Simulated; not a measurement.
## Si: a changed input and its effect

System: Si (I4/mmm, 1 atom in the cell).
Method of the first run: Kohn-Sham DFT of a periodic cell, LDA with D3(BJ), all-electron LAPW, scalar-relativistic.

The structure derives from a Materials Project entry. Text and figures count atoms from 1; the logs count them from 0 in places.

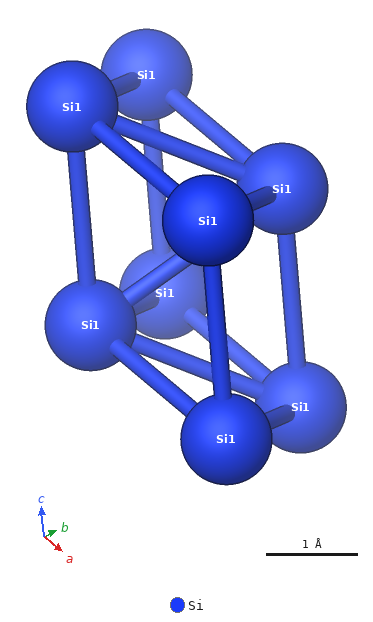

Figure 1. The structure as given in the input (ball-and-stick view of the cell of the calculation, seen slightly off an axis; atoms are numbered from 1 in the order of the input).

## The input, the first run
```yaml
crystal:
  lattice:
    - [-1.5937032655, 1.5937032655, 1.29337678]
    - [1.5937032655, -1.5937032655, 1.29337678]
    - [1.5937032655, 1.5937032655, -1.29337678]
  atoms:
    - { symbol: Si, position: [0.0, 0.0, 0.0], spin: 0.5, spin_axis: [1.0, 0.0, 0.0] }
kpoints:
  mp_grid: { grid: [10, 10, 10] }
scf:
  occupations: { method: tetrahedron }
hamiltonian:
  xc: lda
  dispersion: d3bj
  pseudopotentials: { kind: all_electron, lapw: { basis_error: 0.001 } }
magnetization:
  noncollinear: true
output:
  forces: true
  stress: true
  eigenvalues: true
```

Launched with:
```bash
dft run input.yaml --threads 1 --pin off --max-ram 3072MiB --backend cpu --events-out ev --progress --plain --runs-dir out
```

Hardware: 1 thread of Intel Xeon @ 2.70GHz, 189 GiB of memory available, shared host.

## Output, shortened to warnings, some set-up lines, iterations and results (the first run)
```
Warning: output.forces, output.stress, relax.cell or npt_langevin: where a Kohn–Sham band that disperses or a degenerate level is filled in part under the method tetrahedron, the forces or the stress that this run publishes need not agree with its energy (scf.occupations.method in the input reference, under Limitations); prefer a smearing scheme for the forces or the stress
Warning: scf.occupations.method: tetrahedra join a spinor run's levels by band index, also where bands of the two spins cross, so that moments and energy converge slowly with the mesh; fill by a smearing or, with moments on one axis and no spin–orbit coupling, run on two spin channels
Warning: the engine holds no damping parameters fitted to this dispersion correction and functional, so the run takes those fitted to pbe (hamiltonian.dispersion, under Limitations)
WARN: the starting moments were not kept: the SCF closed with an absolute magnetisation of 8.2e-8 μB, where they sum to 0.5 μB in size (1 site). That is at most 0.1 of that sum. Measured as dr2_m measures the in/out step, that magnetisation stands 1.6e-15 eV from none, at or under the dr2_threshold of 1.0e-7 eV: it is no larger than a step whose dr2_m would equal this threshold. The system may …
Basis set: ecut = 163.62608037653405 eV, 71 PW (Γ), exchange–correlation at level 2
Symmetry: 16 space group operations
k-points: 102 of 1000
Initial density: superposition of atomic densities (chi_scale 0.1, normalization cell)
[...]
SCF iter   1: F=—  HF=-7865.216912 eV  |F-HF|=—  |Δ(HF+E_count)|=         —  Δρ=1.66e-2 (↑1.66e-2 ↓1.66e-2)  dr2=1.36e-2  dr2_m=2.74e-2  M=0.104 μB ∫|m|=0.104 μB  β_m=0.30  …
SCF iter   2: F=—  HF=-7865.226636 eV  |F-HF|=—  |Δ(HF+E_count)|=   9.72e-3  Δρ=1.25e-2 (↑1.24e-2 ↓1.25e-2)  dr2=6.35e-3  dr2_m=1.60e-2  M=0.079 μB ∫|m|=0.079 μB  β_m=0.30  …
SCF iter   3: F=—  HF=-7865.231561 eV  |F-HF|=—  |Δ(HF+E_count)|=   4.93e-3  Δρ=8.85e-3 (↑8.79e-3 ↓8.85e-3)  dr2=1.80e-4  dr2_m=9.31e-3  M=0.060 μB ∫|m|=0.060 μB  β_m=0.30  …
SCF iter   4: F=—  HF=-7865.239150 eV  |F-HF|=—  |Δ(HF+E_count)|=   7.59e-3  Δρ=6.72e-3 (↑6.69e-3 ↓6.72e-3)  dr2=1.84e-5  dr2_m=5.41e-3  M=0.046 μB ∫|m|=0.046 μB  β_m=0.30  …
SCF iter   5: F=—  HF=-7865.243678 eV  |F-HF|=—  |Δ(HF+E_count)|=   4.53e-3  Δρ=5.12e-3 (↑5.10e-3 ↓5.12e-3)  dr2=3.07e-6  dr2_m=3.14e-3  M=0.035 μB ∫|m|=0.035 μB  β_m=0.30  …
[... 6 lines ...]
SCF iter  12: F=-7865.249896 eV  HF=-7865.249896 eV  |F-HF|=3.64e-12  |Δ(HF+E_count)|=   2.12e-9  Δρ=3.38e-8 (↑2.05e-8 ↓3.38e-8)  dr2=5.96e-14  dr2_m=7.65e-14  M=0.000 μB …
SCF 1 converged in 12 iterations: F = -7865.249896 eV  dr2 = 5.96e-14
SCF iter   1: F=—  HF=-7865.249896 eV  |F-HF|=—  |Δ(HF+E_count)|=         —  Δρ=5.22e-8  dr2=2.95e-13  dr2_m=7.93e-14  ethr=5.86e-9  |M|=7.72e-14 ∫|m|=1.10e-7 μB  β_m=0.30  …
SCF iter   2: F=-7865.249896 eV  HF=-7865.249896 eV  |F-HF|=9.09e-12  |Δ(HF+E_count)|=  8.86e-10  Δρ=3.83e-8  dr2=4.21e-15  dr2_m=4.42e-14  ethr=2.24e-12 (applied; sched …
SCF 2 converged in 2 iterations: F = -7865.249896 eV  dr2 = 4.21e-15
SCF converged after 2 iterations
Stability not checked: this state was not tested for a lower state beside it, because cold or Methfessel-Paxton smearing, or corrected tetrahedra, fill the levels in a way that the test cannot read (fill_not_monotonic; see scf.lower_state_search)
Magnetization: |M| = 0.0000 μB,  M = (-0.0000, +0.0000, -0.0000) μB
Absolute magnetization: 0.0000 μB (∫|m|)
  site 0: m = (-0.0000, -0.0000, +0.0000) μB, |m| = 0.0000 μB  (R = 1.29 Å)
Free energy (F): -7865.249896 eV
Harris-Foulkes:  -7865.249896 eV  (|F-HF|=9.09e-12)
Internal energy: -7865.249879 eV  (E = F + TS)
E sigma→0 (E₀):  -7865.249896 eV
Entropy (-TS):   -0.000016 eV (-0.016 meV/atom)
Fermi energy:    13.753765 eV
--- Per-component energies (eV) ---
  E_band       = -670.184424
  E_kinetic    = 7880.858422
  E_xc         = -541.438951
  E_electrostatic = -15204.195510  (all electrons and nuclei)
  E_disp       = -0.473840  (pairwise vdW)
  E_smearing   = -0.000016  (= −TS)
  E_closure    = 0.000000  (closes the sum)
  E_atoms      = -7859.230399  (free atoms, spherical and without spin; not in F)
  Σ components = -7865.249896   (vs F -7865.249896, Δ=0.00e0)
  Basis errors (estimates in eV, not in F): energy 4.2e-4 per atom: plane waves 4.1e-4 (2.2e-4 summed), levels above the bands 0.0e0, relativity 8.2e-10, radial functions 8.8e-6, core shells 1.2e-13; eigenvalues (radial functions only) 6.3e-5; not estimated: angular momenta, meshes, grids; target …
--- Forces (eV/Å), atoms counted from 1 ---
  atom   1  Si    -0.00000000    -0.00000000     0.00000000
  max |Σ_I F_I| component: 2.02e-28 eV/Å
--- Stress (GPa, compression-positive) ---
        1.523756       0.000000      -0.000000
        0.000000       1.523756       0.000000
       -0.000000       0.000000      -0.813015
  P = ⅓ Tr σ = 0.7448 GPa (7.448 kbar)
```

The input of the second run differs as follows (lines with − go, lines with + come):
```diff
-    - [-1.5937032655, 1.5937032655, 1.29337678]
-    - [1.5937032655, -1.5937032655, 1.29337678]
-    - [1.5937032655, 1.5937032655, -1.29337678]
+    - [-1.6588233236, 1.6588233236, 1.3462252449]
+    - [1.6588233236, -1.6588233236, 1.3462252449]
+    - [1.6588233236, 1.6588233236, -1.3462252449]
```

Predict how the results change.

With the same functional and potentials, the second run lies 53.0 meV per atom higher. The pressure goes from 0.74 to −10.01 GPa. The volume per atom goes from 13.14 to 14.82 Å³.

## Output, shortened to warnings, some set-up lines, iterations and results (the second run)
```
Warning: output.forces, output.stress, relax.cell or npt_langevin: where a Kohn–Sham band that disperses or a degenerate level is filled in part under the method tetrahedron, the forces or the stress that this run publishes need not agree with its energy (scf.occupations.method in the input reference, under Limitations); prefer a smearing scheme for the forces or the stress
Warning: scf.occupations.method: tetrahedra join a spinor run's levels by band index, also where bands of the two spins cross, so that moments and energy converge slowly with the mesh; fill by a smearing or, with moments on one axis and no spin–orbit coupling, run on two spin channels
Warning: the engine holds no damping parameters fitted to this dispersion correction and functional, so the run takes those fitted to pbe (hamiltonian.dispersion, under Limitations)
WARN: the starting moments were not kept: the SCF closed with an absolute magnetisation of 1.3e-7 μB, where they sum to 0.5 μB in size (1 site). That is at most 0.1 of that sum. Measured as dr2_m measures the in/out step, that magnetisation stands 3.8e-15 eV from none, at or under the dr2_threshold of 1.0e-7 eV: it is no larger than a step whose dr2_m would equal this threshold. The system may …
Basis set: ecut = 145.6038421919579 eV, 71 PW (Γ), exchange–correlation at level 2
Symmetry: 16 space group operations
k-points: 102 of 1000
Initial density: superposition of atomic densities (chi_scale 0.1, normalization cell)
[...]
SCF iter   1: F=—  HF=-7865.164100 eV  |F-HF|=—  |Δ(HF+E_count)|=         —  Δρ=1.45e-2 (↑1.45e-2 ↓1.44e-2)  dr2=1.04e-2  dr2_m=2.40e-2  M=0.108 μB ∫|m|=0.108 μB  β_m=0.30  …
SCF iter   2: F=—  HF=-7865.173796 eV  |F-HF|=—  |Δ(HF+E_count)|=   9.70e-3  Δρ=1.09e-2 (↑1.09e-2 ↓1.09e-2)  dr2=4.88e-3  dr2_m=1.40e-2  M=0.082 μB ∫|m|=0.082 μB  β_m=0.30  …
SCF iter   3: F=—  HF=-7865.178978 eV  |F-HF|=—  |Δ(HF+E_count)|=   5.18e-3  Δρ=7.85e-3 (↑7.78e-3 ↓7.85e-3)  dr2=1.75e-4  dr2_m=8.23e-3  M=0.063 μB ∫|m|=0.063 μB  β_m=0.30  …
SCF iter   4: F=—  HF=-7865.186217 eV  |F-HF|=—  |Δ(HF+E_count)|=   7.24e-3  Δρ=5.97e-3 (↑5.94e-3 ↓5.97e-3)  dr2=1.70e-5  dr2_m=4.81e-3  M=0.048 μB ∫|m|=0.048 μB  β_m=0.30  …
SCF iter   5: F=—  HF=-7865.190553 eV  |F-HF|=—  |Δ(HF+E_count)|=   4.34e-3  Δρ=4.56e-3 (↑4.55e-3 ↓4.56e-3)  dr2=2.92e-6  dr2_m=2.82e-3  M=0.037 μB ∫|m|=0.037 μB  β_m=0.30  …
[... 6 lines ...]
SCF iter  12: F=-7865.196853 eV  HF=-7865.196853 eV  |F-HF|=9.09e-12  |Δ(HF+E_count)|=   2.35e-9  Δρ=4.92e-8 (↑2.45e-8 ↓4.92e-8)  dr2=1.59e-13  dr2_m=1.66e-13  M=0.000 μB …
SCF 1 converged in 12 iterations: F = -7865.196853 eV  dr2 = 1.59e-13
SCF iter   1: F=—  HF=-7865.196853 eV  |F-HF|=—  |Δ(HF+E_count)|=         —  Δρ=7.14e-8  dr2=3.81e-13  dr2_m=1.73e-13  ethr=4.77e-9  |M|=1.31e-13 ∫|m|=1.84e-7 μB  β_m=0.30  …
SCF iter   2: F=-7865.196853 eV  HF=-7865.196853 eV  |F-HF|=3.64e-12  |Δ(HF+E_count)|=  7.80e-10  Δρ=5.32e-8  dr2=2.61e-14  dr2_m=9.63e-14  ethr=2.27e-12 (applied; sched …
SCF 2 converged in 2 iterations: F = -7865.196853 eV  dr2 = 2.61e-14
SCF converged after 2 iterations
Stability not checked: this state was not tested for a lower state beside it, because cold or Methfessel-Paxton smearing, or corrected tetrahedra, fill the levels in a way that the test cannot read (fill_not_monotonic; see scf.lower_state_search)
Magnetization: |M| = 0.0000 μB,  M = (+0.0000, -0.0000, -0.0000) μB
Absolute magnetization: 0.0000 μB (∫|m|)
  site 0: m = (-0.0000, -0.0000, +0.0000) μB, |m| = 0.0000 μB  (R = 1.35 Å)
Free energy (F): -7865.196853 eV
Harris-Foulkes:  -7865.196853 eV  (|F-HF|=3.64e-12)
Internal energy: -7865.196733 eV  (E = F + TS)
E sigma→0 (E₀):  -7865.196853 eV
Entropy (-TS):   -0.000120 eV (-0.120 meV/atom)
Fermi energy:    11.834654 eV
--- Per-component energies (eV) ---
  E_band       = -691.921925
  E_kinetic    = 7877.795457
  E_xc         = -540.201262
  E_electrostatic = -15202.372381  (all electrons and nuclei)
  E_disp       = -0.418547  (pairwise vdW)
  E_smearing   = -0.000120  (= −TS)
  E_closure    = 0.000000  (closes the sum)
  E_atoms      = -7859.230399  (free atoms, spherical and without spin; not in F)
  Σ components = -7865.196853   (vs F -7865.196853, Δ=0.00e0)
  Basis errors (estimates in eV, not in F): energy 4.2e-4 per atom: plane waves 4.1e-4 (2.1e-4 summed), levels above the bands 0.0e0, relativity 5.7e-10, radial functions 6.6e-6, core shells 1.4e-13; eigenvalues (radial functions only) 4.3e-5; not estimated: angular momenta, meshes, grids; target …
--- Forces (eV/Å), atoms counted from 1 ---
  atom   1  Si    -0.00000000     0.00000000    -0.00000000
  max |Σ_I F_I| component: 8.08e-28 eV/Å
--- Stress (GPa, compression-positive) ---
       -9.335233       0.000000       0.000000
        0.000000      -9.335233      -0.000000
        0.000000      -0.000000     -11.349222
  P = ⅓ Tr σ = -10.0066 GPa (-100.066 kbar)
```

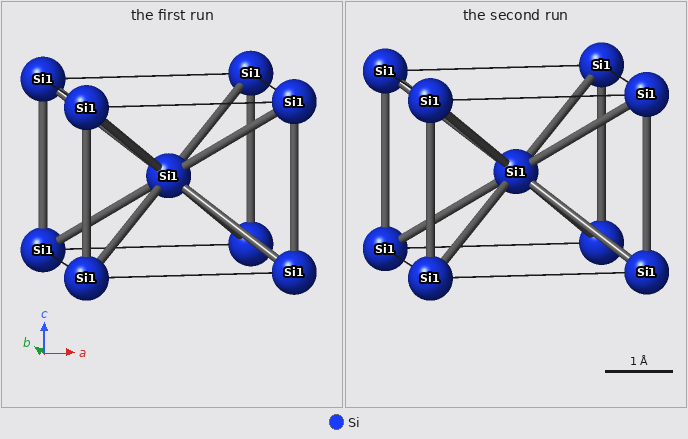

Figure 2. The two input geometries at one scale (ball-and-stick view of the cell 2 times as large as that of the calculation, set on its symmetry axes, seen slightly off an axis). The atoms keep their places relative to the cell (all moves are under 0.005 Å). The volume changes by +12.8 %, with a = b 3.187 → 3.318 Å (+4.1 %), c 2.587 → 2.692 Å (+4.1 %). Among the contacts that change: Si1–Si1 2.599 → 2.705 Å.

## The two runs side by side

| quantity | the first run | the second run |
| --- | --- | --- |
| outcome | converged | converged |
| free energy per atom (eV) | −7865.2499 | −7865.1969 |
| gap on the mesh (eV) | 0.00 | 0.00 |
| net moment of the cell (μB) | 0.00 | 0.00 |
| absolute moment of the cell (μB) | 0.00 | 0.00 |
| pressure (GPa) | 0.74 | −10.01 |
| volume per atom (Å³) | 13.14 | 14.82 |
| largest force (eV/Å) | 0.000 | 0.000 |
| irreducible k-points | 102 | 102 |
| plane waves at Γ | 71 | 71 |
| wall time (shared host) | 29 s | 30 s |

For both runs: Warnings: some starting moments were not kept; forces and stress from tetrahedron occupations may miss the slope of the energy; the dispersion correction has no parameters fitted for this combination and takes those fitted for PBE. Points of doubt noted for this run: coarse mesh for a metal. For the second run: The cell is under a tension of 10.0 GPa at this level, so it is not at its equilibrium volume.
